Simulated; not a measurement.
**RbMnF3: a trial structure relaxed**

Aim: relax RbMnF3 from this start, structure listed in a database for this formula (Pm-3m, No. 221), and see where it ends.

Computed with an electronic-structure code (DFT r2SCAN, scalar-relativistic, plane waves, PAW, unless a step's input says otherwise).

### Step 1. The system as given

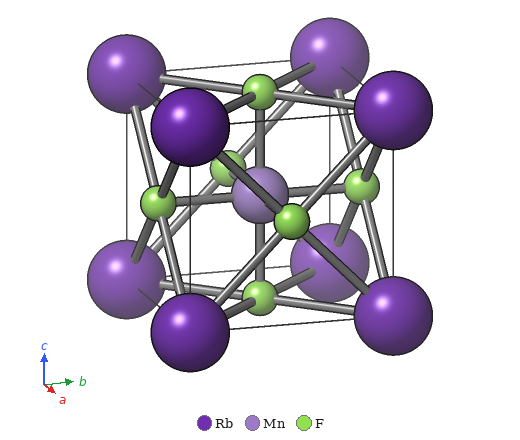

The starting structure, seen slightly off an axis (rubidium purple, manganese light purple, fluorine green). Atoms on the faces are drawn again on the opposite ones.

Structure file:

```cif
data_structure
_symmetry_space_group_name_H-M 'Pm-3m'
_symmetry_Int_Tables_number 221
_cell_length_a 4.2325
_cell_length_b 4.2325
_cell_length_c 4.2325
_cell_angle_alpha 90.000
_cell_angle_beta 90.000
_cell_angle_gamma 90.000
_cell_volume 75.82
loop_
_atom_site_label
_atom_site_type_symbol
_atom_site_symmetry_multiplicity
_atom_site_Wyckoff_symbol
_atom_site_fract_x
_atom_site_fract_y
_atom_site_fract_z
_atom_site_occupancy
Rb1 Rb 1 a 0.00000 0.00000 0.00000 1
Mn1 Mn 1 b 0.50000 0.50000 0.50000 1
F1 F 3 c 0.50000 0.00000 0.50000 1
```

### Step 2. Probe: one point at the start

input.yaml

```yaml
crystal:
  lattice:
    - [4.23247214, 0.0, 0.0]
    - [0.0, 4.23247214, 0.0]
    - [0.0, 0.0, 4.23247214]
  atoms:
    - { symbol: Rb, position: [0.0, 0.0, 0.0] }
    - { symbol: Mn, position: [0.5, 0.5, 0.5], spin: 4.0 }
    - { symbol: F, position: [0.5, 0.0, 0.5] }
    - { symbol: F, position: [0.5, 0.5, 0.0] }
    - { symbol: F, position: [0.0, 0.5, 0.5] }
basis:
  ecutwfc: 500
kpoints:
  mp_grid: { grid: [4, 4, 4] }
hamiltonian:
  xc: r2scan
scf:
  occupations: { method: gaussian, width: 0.1 }
  lower_state_search: "off"
output:
  forces: true
  stress: true
  eigenvalues: true
  populations: true
magnetization:
  spin_polarized: true
```

On the command line:

```sh
dft run input.yaml --threads 1 --pin off --max-ram 2560MiB --backend cpu --events-out ev --progress --plain --runs-dir out
```

Log, cut to the lines that bear on the results:

```text
Warning: RAYON_NUM_THREADS=1 ignored (pool sized by the plan → 1); use --threads N
[...]
Pseudopotentials: kind: paw
Pseudopotential: Rb, paw, valence charge 9, recommended cutoff 500 eV (meta_gga), Rb.paw
Pseudopotential: Mn, paw, valence charge 15, recommended cutoff 500 eV (meta_gga), Mn.paw
Pseudopotential: F, paw, valence charge 7, recommended cutoff 500 eV (meta_gga), F.paw
Functional definition: r2SCAN
[...]
Crystal: 5 atoms, lattice volume = 75.820 Å³
Basis set: ecut = 500 eV, 1935 PW (Γ), exchange–correlation on 128×128×128 points (64 copies of the dense FFT grid, shifted against one another)
Bands: 30, of which v1, the nominal top of the filled ones, is band 23 counted from 1 (22 counted from 0)
Symmetry: 48 space group operations
Space group: Pm-3m (ITA 221), of the structure as read, at distance tolerance 4.2e-5 Å
Magnetic group: BNS 221.92 (UNI 1594), of the structure as read, at distance tolerance 4.2e-5 Å
k-points: 10 of 64
[...]
Starting moments: Σ|m| = 4 μB on 1 of 5 sites
[...]
SCF iter   1: F=-9411.255315 eV  HF=-9632.839192 eV  |F-HF|=2.22e2  |Δ(HF+E_count)|=         —  Δρ=3.86e-1 (↑1.88e-1 ↓3.86e-1)  dr2=2.37e2  dr2_τ=1.08e0  dr2_m=9.51e0  M=1.299 μB ∫|m|=1.300 μB  β_m=0.30  ethr=3.10e-3  ⟨swp⟩=6.5  Hψ=2712  notcnv=0
[...]
spin=Collinear: Kerker preconditioning applied to the charge; magnetization (m = ρ↑ − ρ↓) channel mixes plain (no charge-response kernel on spin).
[...]
this state was not tested for a lower state beside it, because the mixer in use, unlike msr1, does not test its closes by its own steps (another_mixer; see scf.mixing.algorithm and scf.lower_state_search)
SCF converged after 16 iterations
Magnetization: 5.0000 μB (25.0000 up, 20.0000 down)
Absolute magnetization: 5.0112 μB (∫|ρ↑−ρ↓|, with the PAW one-centre terms)
Spin contamination: 0.0038 ħ² per cell (⟨S²⟩ above its minimum at these occupations)
Per-site moments (μB) at R_I (Å): [(-0.0006594499204890308, 1.2345340224430699), (4.251517597671828, 0.872947378875), (0.06725449079256358, 0.872947378875), (0.06725449079256383, 0.872947378875), (0.06725449079256278, 0.872947378875)]
Free energy (F): -9617.544476 eV
[...]
E sigma→0 (E₀):  -9617.544476 eV
Fermi energy:    8.368474 eV
[...]
--- Forces (eV/Å), atoms counted from 1 ---
  atom   1  Rb     0.00000000     0.00000000    -0.00000000
  atom   2  Mn     0.00000000     0.00000000     0.00000000
  atom   3  F     -0.00000000    -0.00000000     0.00000000
  atom   4  F     -0.00000000    -0.00000000     0.00000000
  atom   5  F      0.00000000     0.00000000     0.00000000
[...]
--- Stress (GPa, compression-positive) ---
        0.095337       0.000000      -0.000000
        0.000000       0.095337       0.000000
       -0.000000       0.000000       0.095337
  P = ⅓ Tr σ = 0.0953 GPa (0.953 kbar)
--- Band table (eV; the first three rows and the last of 20) ---
[...]
--- Löwdin populations: 5 sites ---
  site symbol       q [e]    m [muB]
     0     Rb      8.1548     0.0017
     1     Mn     13.5627     4.7526
     2      F      7.7079     0.0762
     3      F      7.7079     0.0762
     4      F      7.7079     0.0762
  spilling = 0.003527 (of n_electrons = 45.000000)
```

Run time: 16 s. Hardware: 1 thread of Arm Neoverse V2, shared host; peak memory 0.48 GiB.

Per atom:

| atom | moment in the atom's sphere (μB) | Löwdin electrons |
| --- | --- | --- |
| Rb1 | 0.00 | 8.15 |
| Mn2 | 4.25 | 13.56 |
| F3 | 0.07 | 7.71 |
| F4 | 0.07 | 7.71 |
| F5 | 0.07 | 7.71 |

The Löwdin counts miss 0.16 of the 45 electrons, which the atomic orbitals do not span, so they are no charges.

The probe gives pressure 0.1 GPa, largest force 0.00 eV/Å, gap on this mesh 2.39 eV. The gap decides the next run's mesh: 6×6×6 points and a smearing of 0.02 eV.

### Step 3. Relaxing cell and atoms

input.yaml

```yaml
crystal:
  lattice:
    - [4.23247214, 0.0, 0.0]
    - [0.0, 4.23247214, 0.0]
    - [0.0, 0.0, 4.23247214]
  atoms:
    - { symbol: Rb, position: [0.0, 0.0, 0.0] }
    - { symbol: Mn, position: [0.5, 0.5, 0.5], spin: 4.68 }
    - { symbol: F, position: [0.5, 0.0, 0.5] }
    - { symbol: F, position: [0.5, 0.5, 0.0] }
    - { symbol: F, position: [0.0, 0.5, 0.5] }
basis:
  ecutwfc: 500
kpoints:
  mp_grid: { grid: [6, 6, 6] }
hamiltonian:
  xc: r2scan
scf:
  occupations: { method: gaussian, width: 0.02 }
output:
  forces: true
  stress: true
  eigenvalues: true
  populations: true
magnetization:
  spin_polarized: true
relax:
  adjacent_minimum: "off"
  f_tol: 0.01
  max_steps: 80
  cell: { stress_tol: 0.05 }
```

On the command line:

```sh
dft run input.yaml --threads 1 --pin off --max-ram 2560MiB --backend cpu --events-out ev --progress --plain --runs-dir out
```

Log, cut to the lines that bear on the results:

```text
Warning: RAYON_NUM_THREADS=1 ignored (pool sized by the plan → 1); use --threads N
[...]
[... 5 set-up lines as earlier in the session ...]
[...]
Crystal: 5 atoms, lattice volume = 75.820 Å³
Basis set: ecut = 500 eV, 1935 PW (Γ), exchange–correlation on 128×128×128 points (64 copies of the dense FFT grid, shifted against one another)
Bands: 30, of which v1, the nominal top of the filled ones, is band 23 counted from 1 (22 counted from 0)
[... 2 set-up lines as earlier in the session ...]
[...]
  F+E_penalty+E_count = -9617.54469358 eV   max|allowed force component| = 2.648e-29 eV/Å   (the final SCF, on the basis selected at the relaxed cell)
  cell:  # Å, volume = 75.8916 Å³
    - [4.233809002037542, -3.209883240645393e-35, 2.407412430484045e-35]
    - [-4.81482486096809e-35, 4.233809002037542, -8.024708101613482e-36]
    - [-8.024708101613482e-36, -8.024708101613482e-36, 4.233809002037542]
  atoms:
    - { symbol: Rb, position: [-2.2514834251610713e-37, -2.369982552801128e-38, 2.073734733700987e-38] }
    - { symbol: Mn, position: [0.5, 0.5, 0.5] }
    - { symbol: F, position: [0.5, 3.5549738292017887e-38, 0.5] }
    - { symbol: F, position: [0.5, 0.5, 5.924956382003037e-39] }
    - { symbol: F, position: [1.184991276400574e-38, 0.5, 0.5] }
--- Löwdin populations: 5 sites ---
  site symbol       q [e]    m [muB]
     0     Rb      8.1552     0.0017
     1     Mn     13.5625     4.7529
     2      F      7.7079     0.0760
     3      F      7.7079     0.0760
     4      F      7.7079     0.0760
  spilling = 0.003524 (of n_electrons = 45.000000)
```

Wall time 50 s (1 thread of Arm Neoverse V2, shared host); peak memory 0.56 GiB.

The steps of the relaxation:

```
step  E - E(step 1) (eV/cell)  largest force component (eV/Å)  pressure (GPa)  volume (Å³)
   1                   0.0000                          0.0000            0.09        75.82
   2                   0.0000                          0.0000            0.03        75.89
   3                  -0.0001                          0.0000            0.03        75.89
```

Step 1 is the start. Step 3 repeats the geometry before it on a plane-wave basis chosen anew for that cell, so its energy need not be comparable with the rows above.

|  | before | after | change |
| --- | --- | --- | --- |
| a (Å) | 4.232 | 4.234 | 0.0 % |
| b (Å) | 4.232 | 4.234 | 0.0 % |
| c (Å) | 4.232 | 4.234 | 0.0 % |
| volume (Å³/atom) | 15.16 | 15.18 | +0.1 % |
| shortest distance (Å) | 2.116 | 2.117 | 0.0 % |
| space group (0.01 Å) | Pm-3m | Pm-3m | same |

Forces and stress were held to the start's 48 operations: a distortion of lower symmetry was not tested.

Site by site:

| atom | moment in the atom's sphere (μB) | Löwdin electrons |
| --- | --- | --- |
| Rb1 | 0.00 | 8.16 |
| Mn2 | 4.25 | 13.56 |
| F3 | 0.07 | 7.71 |
| F4 | 0.07 | 7.71 |
| F5 | 0.07 | 7.71 |

The Löwdin counts miss 0.16 of the 45 electrons, which the atomic orbitals do not span, so they are no charges.

[end of part 1 of 2]
